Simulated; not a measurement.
# C: an energy map of one atom

Aim: for C, map the energy of atom 1 (C) over a plane.

Program: an electronic-structure code. Level of theory: DFT PBE+D3(BJ), scalar-relativistic, plane waves, PAW. These are calculated values, not measurements.

## (1) The structure to begin with

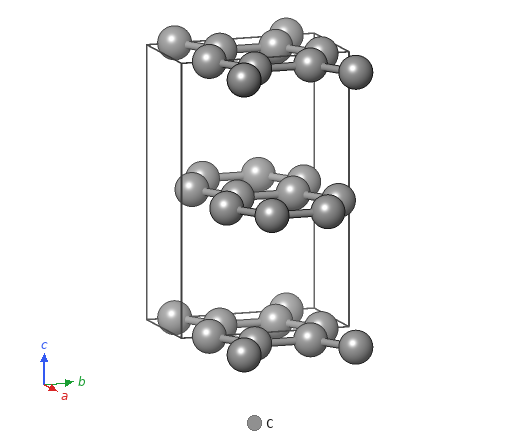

Start, viewed slightly off an axis; carbon grey. 2×1×1 cells are drawn. The cell drawn here is the conventional one.

Coordinates:

```xyz
2
Lattice="0.0000 2.1270 3.3480 1.2280 0.0000 3.3480 1.2280 2.1270 0.0000" Properties=species:S:1:pos:R:3 pbc="T T T"
C     1.2280    0.7090    3.3480
C     1.2280    3.5450    3.3480
```

The structure comes from the Crystallography Open Database.

## (2) A first look at the start

File input.yaml:

```yaml
crystal:
  lattice:
    - [0.0, 2.127, 3.348]
    - [1.228, 0.0, 3.348]
    - [1.228, 2.127, 0.0]
  atoms:
    - { symbol: C, position: [0.16667, 0.83333, 0.16667] }
    - { symbol: C, position: [0.83333, 0.16667, 0.83333] }
basis:
  ecutwfc: 250.0
kpoints:
  mp_grid: { grid: [8, 8, 8] }
hamiltonian:
  xc: pbe
  dispersion: d3bj
scf:
  occupations: { method: gaussian, width: 0.1 }
output:
  forces: true
  stress: true
  eigenvalues: true
```

Launch:

```sh
dft run input.yaml --threads 1 --pin off --max-ram 2560MiB --backend cpu --events-out ev --progress --plain --runs-dir out
```

Log (excerpt; [...] marks lines left out):

```text
Warning: basis.ecutwfc = 250 eV is below the records' recommended 420 eV, and the density's cutoff is lower with it unless basis.ecutrho_ratio is high enough to keep the records' density cutoff: compare with a run at a higher cutoff
Warning: RAYON_NUM_THREADS=1 ignored (pool sized by the plan → 1); use --threads N
[...]
Pseudopotentials: kind: paw
Pseudopotential: C, paw, valence charge 4, recommended cutoff 420 eV (normal), C.paw
Functional definition: PBE
[...]
Crystal: 2 atoms, lattice volume = 17.490 Å³
Basis set: ecut = 250 eV, 155 PW (Γ), exchange–correlation on 48×40×30 points (8 copies of the dense FFT grid, shifted against one another)
Bands: 8, of which v1, the nominal top of the filled ones, is band 4 counted from 1 (3 counted from 0)
Symmetry: 8 space group operations
Space group: Fmmm (ITA 69), of the structure as read, at distance tolerance 2.6e-5 Å
k-points: 95 of 512
[...]
SCF iter   1: F=—  HF=-501.131536 eV  |F-HF|=—  |Δ(HF+E_count)|=         —  Δρ=2.45e-2  dr2=2.57e-2  ethr=1.77e-3  ⟨swp⟩=4.2  Hψ=4867  notcnv=0
[...]
SCF iter   6: F=-501.136461 eV  HF=-501.136461 eV  |F-HF|=1.11e-11  |Δ(HF+E_count)|=  7.78e-10  Δρ=3.71e-7  dr2=1.31e-11  ethr=7.87e-11  ⟨swp⟩=2.1  Hψ=2548  notcnv=0
the search or the solves at the SCF's close seem to have found levels that the self-consistency loop had missed (the run counts 1). By its estimate they hold under 1e-12 electrons; where the run keeps them, the occupations were computed again with them
[...]
SCF converged after 6 iterations
Free energy (F): -501.136461 eV
[...]
E sigma→0 (E₀):  -501.136461 eV
Fermi energy:    7.405929 eV
[...]
--- Forces (eV/Å), atoms counted from 1 ---
  atom   1  C      0.00000000     0.04009028     0.00000000
  atom   2  C      0.00000000    -0.04009028     0.00000000
[...]
--- Stress (GPa, compression-positive) ---
       22.086974       0.000000       0.000000
        0.000000      22.256610       0.000000
        0.000000       0.000000       0.645323
  P = ⅓ Tr σ = 14.9963 GPa (149.963 kbar)
--- Band table (eV; the first three rows and the last of 95) ---
  k-point 0: bands = ["-12.7545", "0.5350", "4.2580", "4.2875", "11.3833", "15.7284", "15.7511", "18.9980"]
[...]
```

Wall time 1.6 s (1 thread of Intel Xeon at 2.70GHz, shared host); peak memory 0.28 GiB.

No relaxation comes first: the listed cell is the starting point.

## (3) Zero of the scan

Changes to input.yaml since step 2:

```diff
@@ -11,3 +11,3 @@
 kpoints:
-  mp_grid: { grid: [8, 8, 8] }
+  mp_grid: { grid: [14, 14, 14] }
 hamiltonian:
@@ -16,3 +16,3 @@
 scf:
-  occupations: { method: gaussian, width: 0.1 }
+  occupations: { method: gaussian, width: 0.05 }
 output:
```

Launch:

```sh
dft run input.yaml --threads 1 --pin off --max-ram 2560MiB --backend cpu --events-out ev --progress --plain --runs-dir out
```

Log (excerpt; [...] marks lines left out):

```text
Warning: basis.ecutwfc = 250 eV is below the records' recommended 420 eV, and the density's cutoff is lower with it unless basis.ecutrho_ratio is high enough to keep the records' density cutoff: compare with a run at a higher cutoff
Warning: RAYON_NUM_THREADS=1 ignored (pool sized by the plan → 1); use --threads N
[...]
Pseudopotentials: kind: paw
Pseudopotential: C, paw, valence charge 4, recommended cutoff 420 eV (normal), C.paw
Functional definition: PBE
[...]
Crystal: 2 atoms, lattice volume = 17.490 Å³
Basis set: ecut = 250 eV, 155 PW (Γ), exchange–correlation on 48×40×30 points (8 copies of the dense FFT grid, shifted against one another)
Bands: 8, of which v1, the nominal top of the filled ones, is band 4 counted from 1 (3 counted from 0)
Symmetry: 8 space group operations
Space group: Fmmm (ITA 69), of the structure as read, at distance tolerance 2.6e-5 Å
k-points: 428 of 2744
[...]
SCF iter   1: F=—  HF=-501.128894 eV  |F-HF|=—  |Δ(HF+E_count)|=         —  Δρ=2.46e-2  dr2=2.58e-2  ethr=1.77e-3  ⟨swp⟩=4.2  Hψ=21996  notcnv=0
[...]
SCF iter   6: F=-501.133831 eV  HF=-501.133831 eV  |F-HF|=1.35e-11  |Δ(HF+E_count)|=  5.71e-10  Δρ=3.38e-7  dr2=1.07e-11  ethr=8.27e-11  ⟨swp⟩=2.0  Hψ=10999  notcnv=0
[...]
SCF converged after 6 iterations
Free energy (F): -501.133831 eV
[...]
E sigma→0 (E₀):  -501.133831 eV
Fermi energy:    7.451897 eV
[...]
--- Forces (eV/Å), atoms counted from 1 ---
  atom   1  C      0.00000000     0.03069036     0.00000000
  atom   2  C      0.00000000    -0.03069036     0.00000000
[...]
--- Stress (GPa, compression-positive) ---
       21.027548       0.000000       0.000000
        0.000000      20.958455       0.000000
        0.000000       0.000000       0.278378
  P = ⅓ Tr σ = 14.0881 GPa (140.881 kbar)
--- Band table (eV; the first three rows and the last of 428) ---
  k-point 0: bands = ["-12.7544", "0.5349", "4.2584", "4.2872", "11.3836", "15.7285", "15.7515", "18.9978"]
[...]
```

It took 8.3 s on 1 thread of Intel Xeon at 2.70GHz, shared host; peak memory 0.32 GiB.

Reference values: F = -501.1338 eV; pressure 14.09 GPa; largest force 0.031 eV/Å; gap on the mesh 0.38 eV.

## (4) The scan: an energy map of one atom

Atom 1 (C) is moved by p along (0.707, 0.707, 0.000) and q along (0.000, 0.000, 1.000) (Å), all else fixed; its images in the other cells move with it. Points alike by symmetry are run once.

## (5) Point p = -0.450, q = -0.450

Changes to input.yaml since step 3:

```diff
@@ -6,3 +6,3 @@
   atoms:
-    - { symbol: C, position: [0.16667, 0.83333, 0.16667] }
+    - { symbol: C, position: [0.1542254361, 0.7113659617, 0.0295151038] }
     - { symbol: C, position: [0.83333, 0.16667, 0.83333] }
```

Launch:

```sh
dft run input.yaml --threads 1 --pin off --max-ram 2560MiB --backend cpu --events-out ev --progress --plain --runs-dir out
```

Log (excerpt; [...] marks lines left out):

```text
Warning: basis.ecutwfc = 250 eV is below the records' recommended 420 eV, and the density's cutoff is lower with it unless basis.ecutrho_ratio is high enough to keep the records' density cutoff: compare with a run at a higher cutoff
Warning: RAYON_NUM_THREADS=1 ignored (pool sized by the plan → 1); use --threads N
[...]
Pseudopotentials: kind: paw
Pseudopotential: C, paw, valence charge 4, recommended cutoff 420 eV (normal), C.paw
Functional definition: PBE
[...]
Crystal: 2 atoms, lattice volume = 17.490 Å³
Basis set: ecut = 250 eV, 155 PW (Γ), exchange–correlation on 48×40×30 points (8 copies of the dense FFT grid, shifted against one another)
Bands: 8, of which v1, the nominal top of the filled ones, is band 4 counted from 1 (3 counted from 0)
Symmetry: 2 space group operations
Space group: P-1 (ITA 2), of the structure as read, at distance tolerance 2.6e-5 Å
k-points: 1376 of 2744
[...]
SCF iter   1: F=—  HF=-497.366042 eV  |F-HF|=—  |Δ(HF+E_count)|=         —  Δρ=2.83e-2  dr2=3.84e-2  ethr=1.77e-3  ⟨swp⟩=4.1  Hψ=70956  notcnv=0
[...]
SCF iter   6: F=-497.370797 eV  HF=-497.370797 eV  |F-HF|=5.68e-14  |Δ(HF+E_count)|=   1.12e-9  Δρ=1.93e-6  dr2=3.51e-10  ethr=1.88e-10  ⟨swp⟩=2.4  Hψ=37668  notcnv=0
[...]
SCF converged after 6 iterations
Free energy (F): -497.370797 eV
[...]
E sigma→0 (E₀):  -497.370553 eV
Entropy (-TS):   -0.000488 eV (-0.244 meV/atom)
Fermi energy:    7.178176 eV
[...]
--- Forces (eV/Å), atoms counted from 1 ---
  atom   1  C      0.07532901    10.04440279     1.48215140
  atom   2  C     -0.07532901   -10.04440279    -1.48215140
[...]
--- Stress (GPa, compression-positive) ---
       36.213123      -7.449150       0.524532
       -7.449151      78.902466     -40.580159
        0.524527     -40.580148      -9.108349
  P = ⅓ Tr σ = 35.3357 GPa (353.357 kbar)
--- Band table (eV; the first three rows and the last of 1376) ---
  k-point 0: bands = ["-12.7267", "0.7828", "1.0821", "8.0979", "9.0179", "12.4986", "17.8286", "21.7531"]
[...]
```

Wall time 14 s (1 thread of Intel Xeon at 2.70GHz, shared host); peak memory 0.41 GiB.

## (6) At p = -0.450, q = 0.000

Changes to input.yaml since step 5:

```diff
@@ -6,3 +6,3 @@
   atoms:
-    - { symbol: C, position: [0.1542254361, 0.7113659617, 0.0295151038] }
+    - { symbol: C, position: [0.2214297372, 0.7785702628, -0.0376891973] }
     - { symbol: C, position: [0.83333, 0.16667, 0.83333] }
```

Launch:

```sh
dft run input.yaml --threads 1 --pin off --max-ram 2560MiB --backend cpu --events-out ev --progress --plain --runs-dir out
```

Log (excerpt; [...] marks lines left out):

```text
Warning: basis.ecutwfc = 250 eV is below the records' recommended 420 eV, and the density's cutoff is lower with it unless basis.ecutrho_ratio is high enough to keep the records' density cutoff: compare with a run at a higher cutoff
Warning: RAYON_NUM_THREADS=1 ignored (pool sized by the plan → 1); use --threads N
[...]
Pseudopotentials: kind: paw
Pseudopotential: C, paw, valence charge 4, recommended cutoff 420 eV (normal), C.paw
Functional definition: PBE
[...]
Crystal: 2 atoms, lattice volume = 17.490 Å³
Basis set: ecut = 250 eV, 155 PW (Γ), exchange–correlation on 48×40×30 points (8 copies of the dense FFT grid, shifted against one another)
Bands: 8, of which v1, the nominal top of the filled ones, is band 4 counted from 1 (3 counted from 0)
Symmetry: 4 space group operations
Space group: C2/m (ITA 12), of the structure as read, at distance tolerance 2.6e-5 Å
k-points: 744 of 2744
[...]
SCF iter   1: F=—  HF=-497.490575 eV  |F-HF|=—  |Δ(HF+E_count)|=         —  Δρ=3.21e-2  dr2=5.63e-2  ethr=1.77e-3  ⟨swp⟩=4.3  Hψ=39272  notcnv=0
[...]
SCF iter   6: F=-497.490815 eV  HF=-497.490815 eV  |F-HF|=7.54e-11  |Δ(HF+E_count)|=   6.84e-9  Δρ=2.12e-6  dr2=6.24e-10  ethr=1.94e-10  ⟨swp⟩=2.4  Hψ=20501  notcnv=0
[...]
SCF converged after 6 iterations
Free energy (F): -497.490815 eV
[...]
E sigma→0 (E₀):  -497.490659 eV
Entropy (-TS):   -0.000311 eV (-0.156 meV/atom)
Fermi energy:    7.860707 eV
[...]
--- Forces (eV/Å), atoms counted from 1 ---
  atom   1  C      0.05896771    16.23712542     0.00000000
  atom   2  C     -0.05896771   -16.23712542     0.00000000
[...]
--- Stress (GPa, compression-positive) ---
       50.923468     -27.262934       0.000000
      -27.262955     148.371187       0.000000
        0.000000       0.000000      -2.222270
  P = ⅓ Tr σ = 65.6908 GPa (656.908 kbar)
--- Band table (eV; the first three rows and the last of 744) ---
  k-point 0: bands = ["-12.9968", "-1.3257", "-0.0067", "8.2799", "11.1171", "12.4816", "19.0530", "19.9186"]
[...]
```

Run time: 8.7 s. Hardware: 1 thread of Intel Xeon at 2.70GHz, shared host; peak memory 0.36 GiB.

## (7) p = 0.000, q = -0.450

Changes to input.yaml since step 6:

```diff
@@ -6,3 +6,3 @@
   atoms:
-    - { symbol: C, position: [0.2214297372, 0.7785702628, -0.0376891973] }
+    - { symbol: C, position: [0.0994656989, 0.7661256989, 0.2338743011] }
     - { symbol: C, position: [0.83333, 0.16667, 0.83333] }
```

Launch:

```sh
dft run input.yaml --threads 1 --pin off --max-ram 2560MiB --backend cpu --events-out ev --progress --plain --runs-dir out
```

Log (excerpt; [...] marks lines left out):

```text
Warning: basis.ecutwfc = 250 eV is below the records' recommended 420 eV, and the density's cutoff is lower with it unless basis.ecutrho_ratio is high enough to keep the records' density cutoff: compare with a run at a higher cutoff
Warning: RAYON_NUM_THREADS=1 ignored (pool sized by the plan → 1); use --threads N
[...]
Pseudopotentials: kind: paw
Pseudopotential: C, paw, valence charge 4, recommended cutoff 420 eV (normal), C.paw
Functional definition: PBE
[...]
Crystal: 2 atoms, lattice volume = 17.490 Å³
Basis set: ecut = 250 eV, 155 PW (Γ), exchange–correlation on 48×40×30 points (8 copies of the dense FFT grid, shifted against one another)
Bands: 8, of which v1, the nominal top of the filled ones, is band 4 counted from 1 (3 counted from 0)
Symmetry: 4 space group operations
Space group: C2/m (ITA 12), of the structure as read, at distance tolerance 2.6e-5 Å
k-points: 744 of 2744
[...]
SCF iter   1: F=—  HF=-499.581904 eV  |F-HF|=—  |Δ(HF+E_count)|=         —  Δρ=2.12e-2  dr2=1.77e-2  ethr=1.77e-3  ⟨swp⟩=4.8  Hψ=38429  notcnv=0
[...]
SCF iter   6: F=-499.591211 eV  HF=-499.591211 eV  |F-HF|=2.21e-10  |Δ(HF+E_count)|=   2.37e-8  Δρ=1.14e-6  dr2=1.34e-10  ethr=3.16e-10  ⟨swp⟩=2.3  Hψ=19981  notcnv=0
[...]
SCF converged after 6 iterations
Free energy (F): -499.591211 eV
[...]
E sigma→0 (E₀):  -499.591168 eV
Entropy (-TS):   -0.000086 eV (-0.043 meV/atom)
Fermi energy:    6.792218 eV
[...]
--- Forces (eV/Å), atoms counted from 1 ---
  atom   1  C      0.00000000     0.08828726     6.95936338
  atom   2  C      0.00000000    -0.08828726    -6.95936338
[...]
--- Stress (GPa, compression-positive) ---
       20.152012       0.000000       0.000000
        0.000000      19.439096       1.401923
        0.000000       1.401921     -31.488742
  P = ⅓ Tr σ = 2.7008 GPa (27.008 kbar)
--- Band table (eV; the first three rows and the last of 744) ---
  k-point 0: bands = ["-12.2167", "1.1854", "5.8361", "5.8515", "8.1860", "15.6792", "15.7364", "19.3457"]
[...]
```

It took 8 s on 1 thread of Intel Xeon at 2.70GHz, shared host; peak memory 0.36 GiB.

## (8) Point p = 0.450, q = -0.450

Changes to input.yaml since step 7:

```diff
@@ -6,3 +6,3 @@
   atoms:
-    - { symbol: C, position: [0.0994656989, 0.7661256989, 0.2338743011] }
+    - { symbol: C, position: [0.0447059617, 0.8208854361, 0.4382334983] }
     - { symbol: C, position: [0.83333, 0.16667, 0.83333] }
```

Launch:

```sh
dft run input.yaml --threads 1 --pin off --max-ram 2560MiB --backend cpu --events-out ev --progress --plain --runs-dir out
```

Log (excerpt; [...] marks lines left out):

```text
[...]
SCF converged after 6 iterations
Free energy (F): -494.812222 eV
[...]
E sigma→0 (E₀):  -494.812029 eV
Entropy (-TS):   -0.000386 eV (-0.193 meV/atom)
Fermi energy:    7.203759 eV
[...]
--- Forces (eV/Å), atoms counted from 1 ---
  atom   1  C    -26.56621687   -12.03887416    -4.79514504
  atom   2  C     26.56621687    12.03887416     4.79514504
[...]
--- Stress (GPa, compression-positive) ---
      163.309322      68.521958     110.839934
       68.521959      57.095563      50.889097
      110.839921      50.889091      15.050232
  P = ⅓ Tr σ = 78.4850 GPa (784.850 kbar)
--- Band table (eV; the first three rows and the last of 1376) ---
  k-point 0: bands = ["-12.8482", "0.6078", "1.2669", "8.4039", "8.7164", "12.0656", "14.5363", "21.9514"]
[...]
```

It took 11 s on 1 thread of Intel Xeon at 2.70GHz, shared host; peak memory 0.42 GiB.

## (9) Point p = 0.450, q = 0.000

Changes to input.yaml since step 8:

```diff
@@ -6,3 +6,3 @@
   atoms:
-    - { symbol: C, position: [0.0447059617, 0.8208854361, 0.4382334983] }
+    - { symbol: C, position: [0.1119102628, 0.8880897372, 0.3710291973] }
     - { symbol: C, position: [0.83333, 0.16667, 0.83333] }
```

Launch:

```sh
dft run input.yaml --threads 1 --pin off --max-ram 2560MiB --backend cpu --events-out ev --progress --plain --runs-dir out
```

Log (excerpt; [...] marks lines left out):

```text
[...]
SCF converged after 6 iterations
Free energy (F): -493.010338 eV
[...]
E sigma→0 (E₀):  -493.010338 eV
Fermi energy:    7.871915 eV
[...]
--- Forces (eV/Å), atoms counted from 1 ---
  atom   1  C    -47.74381178   -21.29533182     0.00000000
  atom   2  C     47.74381178    21.29533182     0.00000000
[...]
--- Stress (GPa, compression-positive) ---
      329.705089     140.428288       0.000000
      140.428295      96.765444       0.000000
        0.000000       0.000000      -0.382965
  P = ⅓ Tr σ = 142.0292 GPa (1420.292 kbar)
--- Band table (eV; the first three rows and the last of 744) ---
  k-point 0: bands = ["-12.8463", "-0.5173", "-0.3702", "7.5866", "11.3594", "12.0531", "16.7147", "20.9068"]
[...]
```

Run time: 7.3 s. Hardware: 1 thread of Intel Xeon at 2.70GHz, shared host; peak memory 0.36 GiB.

## (10) p = -0.450, q = -0.225

Changes to input.yaml since step 9:

```diff
@@ -6,3 +6,3 @@
   atoms:
-    - { symbol: C, position: [0.1119102628, 0.8880897372, 0.3710291973] }
+    - { symbol: C, position: [0.1878275867, 0.7449681123, -0.0040870467] }
     - { symbol: C, position: [0.83333, 0.16667, 0.83333] }
```

Launch:

```sh
dft run input.yaml --threads 1 --pin off --max-ram 2560MiB --backend cpu --events-out ev --progress --plain --runs-dir out
```

Log (excerpt; [...] marks lines left out):

```text
[...]
SCF converged after 6 iterations
Free energy (F): -497.506194 eV
[...]
E sigma→0 (E₀):  -497.506076 eV
Entropy (-TS):   -0.000235 eV (-0.117 meV/atom)
Fermi energy:    7.561616 eV
[...]
--- Forces (eV/Å), atoms counted from 1 ---
  atom   1  C      0.20063050    14.38513401     0.07059534
  atom   2  C     -0.20063050   -14.38513401    -0.07059534
[...]
--- Stress (GPa, compression-positive) ---
       47.253611     -20.033646       0.032186
      -20.033658     125.765574     -29.231519
        0.032183     -29.231513      -2.222344
  P = ⅓ Tr σ = 56.9323 GPa (569.323 kbar)
--- Band table (eV; the first three rows and the last of 1376) ---
  k-point 0: bands = ["-12.9327", "-0.6480", "0.2222", "8.4958", "10.1631", "12.4703", "18.6658", "20.5073"]
[...]
```

Wall time 16 s (1 thread of Intel Xeon at 2.70GHz, shared host); peak memory 0.42 GiB.

## (11) At p = -0.225, q = -0.450

Changes to input.yaml since step 10:

```diff
@@ -6,3 +6,3 @@
   atoms:
-    - { symbol: C, position: [0.1878275867, 0.7449681123, -0.0040870467] }
+    - { symbol: C, position: [0.1268455675, 0.7387458303, 0.1316947024] }
     - { symbol: C, position: [0.83333, 0.16667, 0.83333] }
```

Launch:

```sh
dft run input.yaml --threads 1 --pin off --max-ram 2560MiB --backend cpu --events-out ev --progress --plain --runs-dir out
```

Log (excerpt; [...] marks lines left out):

```text
Warning: basis.ecutwfc = 250 eV is below the records' recommended 420 eV, and the density's cutoff is lower with it unless basis.ecutrho_ratio is high enough to keep the records' density cutoff: compare with a run at a higher cutoff
Warning: RAYON_NUM_THREADS=1 ignored (pool sized by the plan → 1); use --threads N
[...]
Pseudopotentials: kind: paw
Pseudopotential: C, paw, valence charge 4, recommended cutoff 420 eV (normal), C.paw
Functional definition: PBE
[...]
Crystal: 2 atoms, lattice volume = 17.490 Å³
Basis set: ecut = 250 eV, 155 PW (Γ), exchange–correlation on 48×40×30 points (8 copies of the dense FFT grid, shifted against one another)
Bands: 8, of which v1, the nominal top of the filled ones, is band 4 counted from 1 (3 counted from 0)
Symmetry: 2 space group operations
Space group: P-1 (ITA 2), of the structure as read, at distance tolerance 2.6e-5 Å
k-points: 1376 of 2744
[...]
SCF iter   1: F=—  HF=-498.840294 eV  |F-HF|=—  |Δ(HF+E_count)|=         —  Δρ=2.52e-2  dr2=3.03e-2  ethr=1.77e-3  ⟨swp⟩=4.6  Hψ=70782  notcnv=0
[...]
SCF iter   6: F=-498.846230 eV  HF=-498.846230 eV  |F-HF|=1.94e-9  |Δ(HF+E_count)|=   2.66e-8  Δρ=4.03e-6  dr2=3.39e-9  ethr=5.62e-10  ⟨swp⟩=2.4  Hψ=38880  notcnv=0
[...]
SCF converged after 6 iterations
Free energy (F): -498.846230 eV
[...]
E sigma→0 (E₀):  -498.846046 eV
Entropy (-TS):   -0.000368 eV (-0.184 meV/atom)
Fermi energy:    6.935736 eV
[...]
--- Forces (eV/Å), atoms counted from 1 ---
  atom   1  C      2.84555035     4.93818693     5.00592279
  atom   2  C     -2.84555035    -4.93818693    -5.00592279
[...]
--- Stress (GPa, compression-positive) ---
       17.593641      -5.946980     -11.373401
       -5.946973      37.512959     -19.564857
      -11.373404     -19.564844     -23.370560
  P = ⅓ Tr σ = 10.5787 GPa (105.787 kbar)
--- Band table (eV; the first three rows and the last of 1376) ---
  k-point 0: bands = ["-12.4544", "1.0251", "3.1057", "7.8385", "9.2329", "11.8538", "18.3795", "20.0768"]
[...]
```

Run time: 16 s. Hardware: 1 thread of Intel Xeon at 2.70GHz, shared host; peak memory 0.42 GiB.

## (12) Point p = -0.225, q = 0.000

Changes to input.yaml since step 11:

```diff
@@ -6,3 +6,3 @@
   atoms:
-    - { symbol: C, position: [0.1268455675, 0.7387458303, 0.1316947024] }
+    - { symbol: C, position: [0.1940498686, 0.8059501314, 0.0644904014] }
     - { symbol: C, position: [0.83333, 0.16667, 0.83333] }
```

Launch:

```sh
dft run input.yaml --threads 1 --pin off --max-ram 2560MiB --backend cpu --events-out ev --progress --plain --runs-dir out
```

Log (excerpt; [...] marks lines left out):

```text
[...]
SCF converged after 6 iterations
Free energy (F): -499.926729 eV
[...]
E sigma→0 (E₀):  -499.926573 eV
Entropy (-TS):   -0.000312 eV (-0.156 meV/atom)
Fermi energy:    7.227086 eV
[...]
--- Forces (eV/Å), atoms counted from 1 ---
  atom   1  C      5.05396251     7.97506440     0.00000000
  atom   2  C     -5.05396251    -7.97506440     0.00000000
[...]
--- Stress (GPa, compression-positive) ---
       19.933890     -19.191514       0.000000
      -19.191500      64.812670       0.000000
        0.000000       0.000000      -0.811527
  P = ⅓ Tr σ = 27.9783 GPa (279.783 kbar)
--- Band table (eV; the first three rows and the last of 744) ---
  k-point 0: bands = ["-12.8732", "0.3420", "1.0720", "7.9536", "11.4169", "11.4388", "19.2115", "19.2744"]
[...]
```

Wall time 8.2 s (1 thread of Intel Xeon at 2.70GHz, shared host); peak memory 0.36 GiB.

(Continued in part 2 of 2.)
